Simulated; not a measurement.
## Where V_Li puts its levels in the gap of LiTaF6 (R-3)

Charge states of V_Li in LiTaF6 (R-3), set against the band edges. Model: a cell of 64 host atoms with 1 Li taken out.

Program: an electronic-structure code. Level of theory: place-levels on PBEsol runs: charge-transition levels and formation energies with image-charge correction and potential alignment at the atomic sites. Results are calculated unless marked as measured.

### 1. Set-up

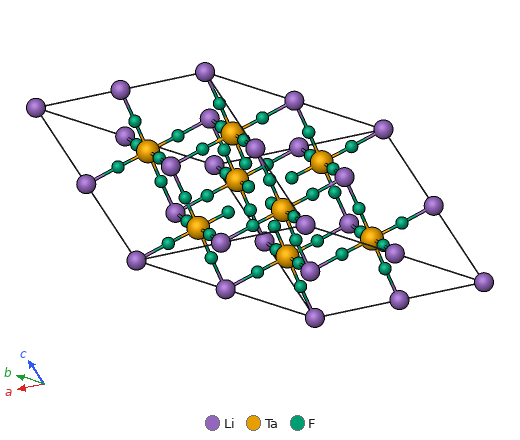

The starting structure, seen from a free direction (lithium purple, tantalum orange, fluorine teal). Bonds to atoms that aren't drawn are left out. Some periodic images of atoms are drawn too.

The cell holds 63 atoms: 7 Li, 8 Ta and 48 F. Cell: a = 11.134 Å, b = 11.134 Å, c = 11.134 Å, α = 60.0°, β = 60.0°, γ = 60.0°. It derives from LiTaF6 (space group R-3). Nearest the centre at fractional (0.250, 0.750, 0.750): F28 at 2.03 Å, F30 at 2.03 Å, F29 at 2.03 Å, F26 at 2.03 Å, F31 at 2.03 Å, F27 at 2.03 Å, Ta2 at 3.94 Å, Ta49 at 3.94 Å.

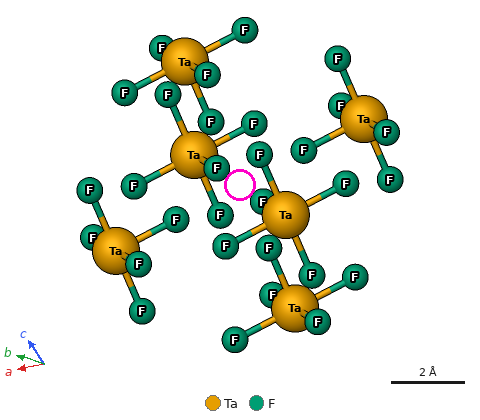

The atoms within 5 Å of the centre. A ring marks the centre wherever it is empty.

Known beforehand: the electronic dielectric constant, 2.05, and the static one, 6.02, from a response run on this crystal (DFPT, PBEsol) at that run's own cell.

The cell's shortest repeat is 11.1 Å.

### 2. What was run first

A transition level is the Fermi level at which two charge states cost the same, so each charge needs its own total energy, at its own relaxed structure.

Random displacements of about 0.05 Å break the site symmetry at the start, so that the relaxation can reach a distorted minimum if there is one. Forces are taken at one point at (¼, ¼, ¼). The cell holds 1 electron more than the neutral one, with a uniform background that keeps it neutral on the whole.

The sampling was tested on the host first: at the k-points planned (1x1x1 shifted 0.25 0.25 0.25) its energy lies 0.001 eV an atom from the dense-mesh value, under the bound of 0.02 eV set for this test; that bounds the host's error, not the defect's.

One state's input; the others differ in charge, spin, start and seed, and in occupations where the table says so.

Contents of qm1.relax/input.yaml:

```yaml
crystal:
  lattice:
    - [5.56337654, 3.21201698, 9.09339948]
    - [-5.56337654, 3.21201698, 9.09339948]
    - [0.0, -6.42403385, 9.09339952]
  atoms:
    - { symbol: Li, position: [0.25, 0.25, 0.25] }
    - { symbol: Ta, position: [0.0, 0.0, 0.0] }
    - { symbol: F, position: [0.37582076, 0.12111146, 0.38199118] }
[... 2 atom lines left out ...]
    - { symbol: F, position: [0.12417924, 0.37888854, 0.11800882] }
[... 3 atom lines left out ...]
    - { symbol: Ta, position: [0.0, 0.0, 0.5] }
[... 1 atom line left out ...]
    - { symbol: F, position: [0.12111146, 0.38199118, 0.87582076] }
[... 5 atom lines left out ...]
    - { symbol: Ta, position: [0.0, 0.5, 0.0] }
[... 3 atom lines left out ...]
    - { symbol: F, position: [0.12417924, 0.87888854, 0.11800882] }
[... 3 atom lines left out ...]
    - { symbol: F, position: [0.37582076, 0.62111146, 0.88199118] }
    - { symbol: F, position: [0.12111146, 0.88199118, 0.87582076] }
    - { symbol: F, position: [0.38199118, 0.87582076, 0.62111146] }
    - { symbol: F, position: [0.12417924, 0.87888854, 0.61800882] }
    - { symbol: F, position: [0.37888854, 0.61800882, 0.62417924] }
    - { symbol: F, position: [0.11800882, 0.62417924, 0.87888854] }
[... 9 atom lines left out ...]
    - { symbol: Ta, position: [0.5, 0.0, 0.5] }
[... 1 atom line left out ...]
    - { symbol: F, position: [0.62111146, 0.38199118, 0.87582076] }
[... 2 atom lines left out ...]
    - { symbol: F, position: [0.87888854, 0.11800882, 0.62417924] }
[... 2 atom lines left out ...]
    - { symbol: Ta, position: [0.5, 0.5, 0.0] }
[... 2 atom lines left out ...]
    - { symbol: F, position: [0.88199118, 0.87582076, 0.12111146] }
[... 2 atom lines left out ...]
    - { symbol: F, position: [0.61800882, 0.62417924, 0.37888854] }
[... 1 atom line left out ...]
    - { symbol: Ta, position: [0.5, 0.5, 0.5] }
[... 5 atom lines left out ...]
    - { symbol: F, position: [0.61800882, 0.62417924, 0.87888854] }
  host:
    repeats: [2, 2, 2]
    atoms:
      - { symbol: Li, position: [0.5, 0.5, 0.5] }
      - { symbol: Ta, position: [0.0, 0.0, 0.0] }
      # ... 6 more atoms of the perfect host
total_charge: -1
basis:
  ecutwfc: 420
  xc_grid: 2
hamiltonian:
  xc: pbesol
kpoints:
  mp_grid: { grid: [1, 1, 1], shift: [0.25, 0.25, 0.25] }
scf:
  occupations: { method: fixed }
  max_iter: 60
output:
  forces: true
  charged_corrections:
    epsilon: 2.05
    static_epsilon: 6.02
    defect_position: [0.25, 0.75, 0.75]
relax:
  f_tol: 0.02
  max_steps: 80
  random_displacement: { amplitude: 0.05, seed: 9351 }
checkpoint:
  write: "../qm1.relax.run"
  compress: false
  write_wavefunctions: true
  write_every: 100000
```

Run with:

```
$ dft run input.yaml --threads 4 --pin off --max-ram 7536MiB --backend cpu --events-out ev --progress --plain --runs-dir out
```

Defect states can disperse in a cell of this size, so the energy is taken again at a 2×2×2 shifted mesh, on the relaxed structure.

The run of this state that the levels use, under PBEsol:

Contents of qm1.point/input.yaml:

```yaml
crystal:
  checkpoint: "../qm1.relax.run"
  host: checkpoint
total_charge: -1
basis:
  ecutwfc: 420
  xc_grid: 2
hamiltonian:
  xc: pbesol
kpoints:
  mp_grid: { grid: [2, 2, 2], shift: [0.5, 0.5, 0.5] }
scf:
  occupations: { method: fermi_dirac, width: 0.01 }
  max_iter: 60
output:
  forces: true
  eigenvalues: true
  charged_corrections:
    epsilon: 2.05
    static_epsilon: 6.02
    defect_position: [0.25, 0.75, 0.75]
  eigenstates: { localisation: true }
  populations: true
  band_densities: [{ bands: [v1, v1] }, { bands: [c1, c1] }]
  write_density: true
  write_potential: true
  volumetric_format: npy
checkpoint:
  read: "../qm1.relax.run"
  write: "../qm1.point.run"
  compress: false
  write_wavefunctions: false
  write_every: 100000
```

Relaxations under PBEsol at one point at (¼, ¼, ¼); times on 4 threads of Arm Neoverse V1, shared host:

```csv
charge,moment (μB),occupations,outcome,steps,largest displacement against the far atoms (Å),time
−1,0,fixed,converged,5,0.16,63 s
0,1,fixed,converged,5,0.04,5.2 min
+1,0,fixed,not converged,-,-,44 s
+1,0,fermi-dirac,converged,4,0.04,1.8 min
+1,2,fixed,not converged,1,-,3.3 min
+1,2,fermi-dirac,converged,5,0.04,4 min
```

Single points under PBEsol at a 2×2×2 shifted mesh; times on 4 threads of Arm Neoverse V1, shared host:

```csv
charge,moment (μB),occupations,outcome,time
−1,0,fermi-dirac,converged,77 s
0,1,fermi-dirac,converged,3.9 min
+1,0,fermi-dirac,converged,92 s
+1,2,fermi-dirac,converged,4 min
```

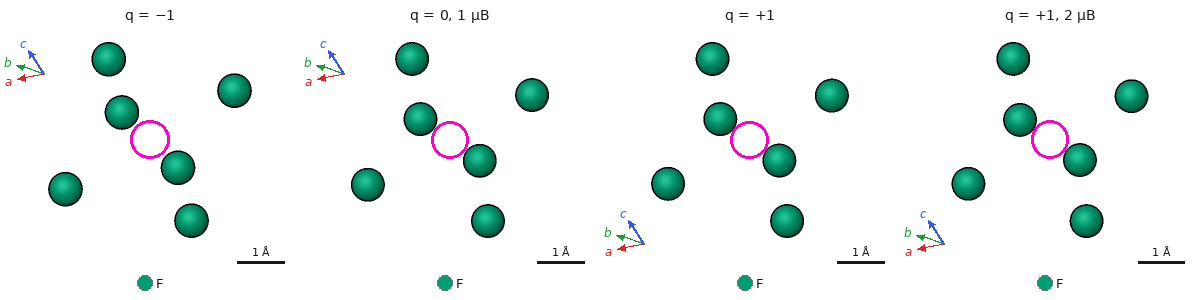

The structures near the centre after relaxation with PBEsol, by charge. A ring marks the centre wherever it is empty. Bonds to atoms that aren't drawn are left out.

Distances (Å) from the ideal centre to the nearest atoms after relaxation with PBEsol:

| charge | moment (μB) | 1. | 2. | 3. | 4. | 5. | 6. |
| --- | --- | --- | --- | --- | --- | --- | --- |
| −1 | 0 | F 2.09 | F 2.09 | F 2.09 | F 2.10 | F 2.10 | F 2.10 |
| 0 | 1 | F 2.06 | F 2.06 | F 2.06 | F 2.07 | F 2.07 | F 2.07 |
| +1 | 0 | F 2.05 | F 2.05 | F 2.05 | F 2.06 | F 2.06 | F 2.06 |
| +1 | 2 | F 2.05 | F 2.05 | F 2.05 | F 2.05 | F 2.06 | F 2.06 |

### 3. place-levels, PBEsol

A charged cell interacts with its images and the background, and its potential has another zero than the host's. place-levels removes the first by a point-charge model, screened by the static dielectric constant since the ions have relaxed around the charge, and the second by comparing potentials at atoms far from the defect.

The host is a run of the defect-free crystal in the same cutoffs, grids and k-points, so that basis and sampling errors cancel in part in the differences. Its band edges come from a run of the primitive cell that searches the zone for them. Chemical potentials are energies per atom of Li (bcc), run with the same functional and cutoff.

Contents of levels.point.yaml:

```yaml
host:
  run: host.point.run
  levels_from: { run: edges.point.run }
states: [qm1.point.run, q0_M1.point.run, qp1.point.run, qp1_M2.point.run]
geometry_from:
  qm1.point.run: qm1.relax.run
  q0_M1.point.run: q0_M1.relax.run
  qp1.point.run: qp1.relax_smeared.run
  qp1_M2.point.run: qp1_M2.relax_smeared.run
  host.point.run: host.relax.run
chemical_potentials:
  Li:
    energy: -202.99658
    dataset: "<sha256 of the dataset>"
epsilon: 2.05
static_epsilon: 6.02
vertical:
  - { from: qm1.point.run, to: qm1.point_neutral.run }
  - { from: qp1.point.run, to: qp1.point_neutral.run }
  - { from: qp1_M2.point.run, to: qp1_M2.point_neutral.run }
```

Run with:

```
$ dft place-levels levels.point.yaml -- --threads 4 --pin off --max-ram 7536MiB
```

Numbers of over 12 decimals in the logs are rounded to 6 here.

Log:

```text
[... repeated set-up lines and file paths are left out, and long positions are rounded to six places ...]
(+1/0) 0.000 eV above the valence edge (-0.218 eV without the band-filling correction), 6.348 eV under the conduction edge
(0/-1) 0.416 eV above the valence edge, 5.932 eV under the conduction edge
formation energy of charge +1: +7.931 eV with the Fermi level at the valence edge
formation energy of charge 0: +7.931 eV with the Fermi level at the valence edge
formation energy of charge -1: +8.347 eV with the Fermi level at the valence edge
vertical -1 to 0: no energy, since no alignment is typed
  the change from vertical[0].from (qm1.point.run) to vertical[0].to (qm1.point_neutral.run): by its potential at epsilon 2.05 it is spread over the cell along a vector, with an rms radius of about 7.6 Å (4.4 4.4 4.4 Å across the planes of the cell's [...]
vertical +1 to 0: no energy, since no alignment is typed
  the change from vertical[1].from (qp1.point.run) to vertical[1].to (qp1.point_neutral.run): by its potential at epsilon 2.05 it is spread over the cell along a vector, with an rms radius of about 7.6 Å (4.4 4.4 4.4 Å across the planes of the cell's [...]
vertical +1 to 0: no energy, since no alignment is typed
  the change from vertical[2].from (qp1_M2.point.run) to vertical[2].to (qp1_M2.point_neutral.run): by its potential at epsilon 2.05 it is spread over the cell along a vector, with an rms radius of about 7.6 Å (4.4 4.4 4.4 Å across the planes of the cell's [...]
  edges by pbesol of host.levels_from (edges.point.run), its mesh sampled to repeats of 33.38 Å (the valence edge +0.023 eV and the conduction edge -0.011 eV from those of the host's own run), gap 6.348 eV; the host is sampled to repeats of 22.25 Å
  the defect's cells are sampled to repeats of 22.25 Å, like sampling
  charge +1: -118358.9711 eV with its correction of +0.052 eV, at epsilon 6.02, aligned at sites: -0.2966 eV, mean over 27 atomic sites at or beyond 5.56 Å from the defect at [0.2500, 0.7500, 0.7500], with +0.000000 for the charge's moments and without [...]
  states[3] (qp1_M2.point.run): levels filled in part (TS 0.013 eV): its energy is of no whole electron's
  charge 0: +0.000 eV for its dipole among its images, +0.000 omitted
  states[1] (q0_M1.point.run): levels filled in part (TS 0.010 eV): its energy is of no whole electron's
  charge -1: -118360.6902 eV with its correction of +0.434 eV, at epsilon 6.02, aligned at sites: -0.0856 eV, mean over 27 atomic sites at or beyond 5.56 Å from the defect at [0.2500, 0.7500, 0.7500], with +0.000000 for the charge's moments and without [...]
  charge +1: states[2] (qp1.point.run) stands 0.031 eV higher, with a moment of 0.00 μB against 2.00
  states[2] (qp1.point.run): levels filled in part (TS 0.031 eV): its energy is of no whole electron's
  of states[3] (qp1_M2.point.run): it parts from the run at its places by a charge that spreads by about 4.4 Å along one vector (1.6 Å or more is wide), by its potential at epsilon 2.05, taken for that of held ions (one typed too small widens it), where the [...]
  of states[1] (q0_M1.point.run): its alignment with the host at atomic sites is doubtful: the mean over the far sites moves by +0.0627 eV from their farther parts to their nearer, more than 0.05 eV. [...]
  of states[0] (qm1.point.run): it parts from the run at its places by a charge that spreads by about 4.4 Å along one vector (1.6 Å or more is wide), by its potential at epsilon 2.05, taken for that of held ions (one typed too small widens it), where the cell [...]
  of states[2] (qp1.point.run): it parts from the run at its places by a charge that spreads by about 4.4 Å along one vector (1.6 Å or more is wide), by its potential at epsilon 2.05, taken for that of held ions (one typed too small widens it), where the cell [...]
  of vertical[0].from (qm1.point.run): it parts from the run at its places by a charge that spreads by about 4.4 Å along one vector (1.6 Å or more is wide), by its potential at epsilon 2.05, taken for that of held ions (one typed too small widens it), where [...]
  vertical[0].to (qm1.point_neutral.run): levels filled in part (TS 0.010 eV): its energy is of no whole electron's
  vertical[1].from (qp1.point.run): levels filled in part (TS 0.031 eV): its energy is of no whole electron's
  of vertical[1].from (qp1.point.run): it parts from the run at its places by a charge that spreads by about 4.4 Å along one vector (1.6 Å or more is wide), by its potential at epsilon 2.05, taken for that of held ions (one typed too small widens it), where [...]
  vertical[1].to (qp1.point_neutral.run): levels filled in part (TS 0.010 eV): its energy is of no whole electron's
  vertical[2].from (qp1_M2.point.run): levels filled in part (TS 0.013 eV): its energy is of no whole electron's
  of vertical[2].from (qp1_M2.point.run): it parts from the run at its places by a charge that spreads by about 4.4 Å along one vector (1.6 Å or more is wide), by its potential at epsilon 2.05, taken for that of held ions (one typed too small widens it), [...]
  vertical[2].to (qp1_M2.point_neutral.run): levels filled in part (TS 0.010 eV): its energy is of no whole electron's
```

Elapsed: 0.48 s, on 4 threads of Arm Neoverse V1, shared host.

Under PBEsol the gap is 6.35 eV, (+1/0) 0.00 (with band filling), (0/−1) 0.42 eV.

Levels between the charges placed, in eV above the valence top:

```
        gap (eV)  (+1/0)  (0/−1)
PBEsol      6.35    0.00    0.42
```

Corrections by state:

```csv
charge,moment (μB),image terms and alignment (eV),band filling (eV),ε used,"over the lowest of its charge, as the program ranks them, band filling apart (eV)"
+1,2.0,0.052,-0.218,6.02,0.000
0,1.0,0.000,-,-,0.000
−1,0.0,0.434,-,6.02,0.000
+1,0.0,0.051,-,6.02,0.031
```

The charged structures listed were also run neutral, and place-levels reads from each pair, by the potential or the spins, how wide the charge is by which they differ; that can be the carrier of either run.

```csv
charge,rms radius (Å),spread where it is widest against the cell (Å),wide from (Å),reading
+1,7.6,4.39,1.57,wide
−1,7.6,4.39,1.57,wide
```

The neutral runs of these pairs need not share the spin of the lowest neutral state, and very wide values only mean spread over the cell.

From the program's caveats on the states, each cut to its opening words:

- charge +1 (2 μB), −1, +1: it parts from the run at its places by a charge that spreads by about 4.4 Å along one vector (1.6 Å or more is wide), by its potential at epsilon 2.05, taken [...]
- charge +1 (2 μB): a band-filling correction moves a carrier to the host's band edge, which changes its energy by -0.218 eV
- charge 0 (1 μB): its alignment with the host at atomic sites is doubtful: the mean over the far sites moves by +0.0627 eV from their farther parts to their nearer, more than [...]
- charge −1: its alignment with the host at atomic sites is doubtful: the mean over the far sites moves by +0.5987 eV from their farther parts to their nearer, more than [...]
- charge +1: its alignment with the host at atomic sites is doubtful: the mean over the far sites moves by -0.0565 eV from their farther parts to their nearer, more than [...]

Chemical potentials of the elements' reference phases, run alike. Formation energy by charge state (elemental references; gap 6.35 eV):

```
charge  at valence top (eV)  at conduction bottom (eV)  correction included (eV)
    +1                 7.93                      14.28                     -0.17
     0                 7.93                       7.93                      0.00
    −1                 8.35                       2.00                      0.43
```

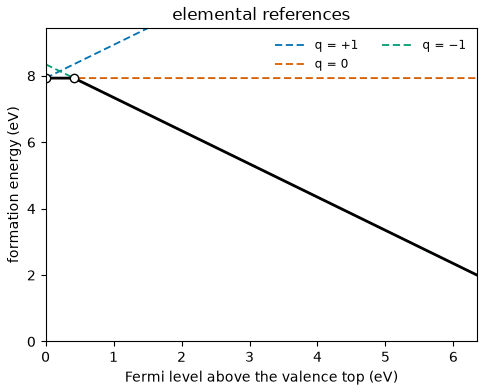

Formation energy against Fermi level; the thick line follows the lowest charge state and circles mark the transition levels.

Charge transition levels, in eV, zero at the valence-band top of the host:

```csv
,conduction bottom,valence top
V_Li,6.35,0.00
```

|  | level | energy (eV) |
| --- | --- | --- |
| V_Li | (+1/0) | 0.00 |
| V_Li | (0/−1) | 0.42 |

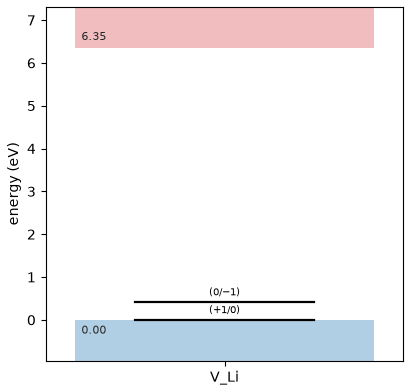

Charge transition levels. Shaded: valence and conduction bands.

### 4. place-levels, r2SCAN

r2SCAN on the same structure is run to see how far the result rests on the functional, though not on the errors that semilocal functionals share; the sampling changes too, to one point at (¼, ¼, ¼), so differences hold both changes.

qm1.r2scan/input.yaml, as its differences from qm1.point/input.yaml of step 2:

```diff
@@ -5,8 +5,8 @@
 basis:
-  ecutwfc: 420
+  ecutwfc: 500
   xc_grid: 2
 hamiltonian:
-  xc: pbesol
+  xc: r2scan
 kpoints:
-  mp_grid: { grid: [2, 2, 2], shift: [0.5, 0.5, 0.5] }
+  mp_grid: { grid: [1, 1, 1], shift: [0.25, 0.25, 0.25] }
 scf:
@@ -28,4 +28,3 @@
 checkpoint:
-  read: "../qm1.relax.run"
-  write: "../qm1.point.run"
+  write: "../qm1.r2scan.run"
   compress: false
```

The job ended after 39 s (4 threads; peak memory 2.5 GiB; 2.5 min of CPU time).

Contents of levels.r2scan.yaml:

```yaml
host:
  run: host.r2scan.run
states: [qm1.r2scan.run, q0_M1.r2scan.run, qp1.r2scan.run, qp1_M2.r2scan.run]
geometry_from:
  qm1.r2scan.run: qm1.relax.run
  q0_M1.r2scan.run: q0_M1.relax.run
  qp1.r2scan.run: qp1.relax_smeared.run
  qp1_M2.r2scan.run: qp1_M2.relax_smeared.run
  host.r2scan.run: host.relax.run
chemical_potentials:
  Li:
    energy: -205.1324
    dataset: "<sha256 of the dataset>"
```

Run with:

```
$ dft place-levels levels.r2scan.yaml -- --threads 4 --pin off --max-ram 7536MiB
```

Log:

```text
[...]
(0/-1) 0.436 eV above the valence edge, 6.510 eV under the conduction edge
formation energy of charge +1: +8.655 eV with the Fermi level at the valence edge
formation energy of charge 0: +8.655 eV with the Fermi level at the valence edge
formation energy of charge -1: +9.091 eV with the Fermi level at the valence edge
  edges by r2scan, gap 6.946 eV; the host is sampled to repeats of 11.13 Å
[... the lines on each state left out ...]
```

Wall time 0.26 s (4 threads).

Under r2SCAN the gap is 6.95 eV, (+1/0) 0.00 (with band filling), (0/−1) 0.44 eV; the stage before (PBEsol, at other k-points) gave a gap of 6.35 eV and levels within 0.02 eV of these.

### 5. Cost and result

Levels between neighbouring charges, in eV above each run's own valence top:

```csv
,gap (eV),(+1/0),(0/−1),CPU time a state at this stage (restarts are quicker than cold starts)
"PBEsol, 2×2×2 shifted mesh",6.35,0.00,0.42,10 min
"r2SCAN on PBEsol structures, (¼, ¼, ¼)",6.95,0.00,0.44,7.6 min
```

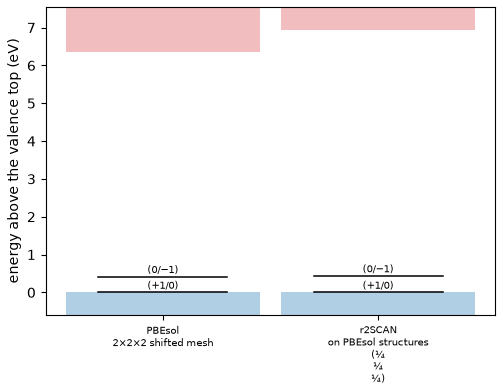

Levels between stable charges at each rung, each against its own band edges (shaded).

### 6. What came out

| Quantity | Value |
| --- | --- |
| gap of the host | 6.35 eV (PBEsol) |
| level (plus 1/0) | 0.00 eV above the valence top (-0.22 eV above the valence top without the band-filling term) |
| level (0/minus 1) | 0.42 eV above the valence top |
| lowest of the charges placed, just above the valence top (0.02 eV) | 0 |
| lowest of the charges placed, just below the conduction bottom (0.02 eV) | −1 |
| lowest formation energy at mid-gap of the charges run, elemental references | 5.17 eV |

What this shows: Of the charges placed (−1, 0 and +1), the lowest changes at 0.42 eV (0/−1) above the valence top, in a gap of 6.35 eV. (0/−1) lies nearer to a band edge than the share of the finite-size correction in it (0.43 eV), and that correction holds for a localised charge alone. Charges below −1 were not placed, so these runs say nothing of levels that involve them. States placed: +1 at 2 μB and 0 μB; 0 at 1 μB; −1 at 0 μB. Other spin states or structures, where not listed, weren't placed. The program finds carriers beyond a band edge of the host and adds a band-filling term at charge +1 (-0.22 eV); steps to such a charge show no bound level, and a defect level inside a band would be read the same way. The program doubts the alignment of potentials for at least one state, a sign that the cell is small. Limits: PBEsol makes the gap too small and tends to spread out bound carriers; where a gas molecule sets a chemical potential or the host's formation energy, its binding is uncorrected; spin–orbit coupling, which can matter with heavy atoms, is left out.

[Logs are printed without paths, hosts, clocks, repeated set-up lines and the standing remarks that a program may print on its own settings, such as how far it seeks lower states.]

[Hosts, paths, dates, database ids (printed as entryN), source tags and the programs' standing remarks are cut or masked in the printed files.]

[Where a table of states has a column of steps, it counts the stored structures, which are thinned; the runs took as many ionic steps or more.]

[A defect's name tells the site on which it was built; relaxed atoms can leave that site.]

[For some hosts the program warned that the k-mesh of the response run may be too coarse for force constants and the static dielectric constant; such warnings are not shown here.]
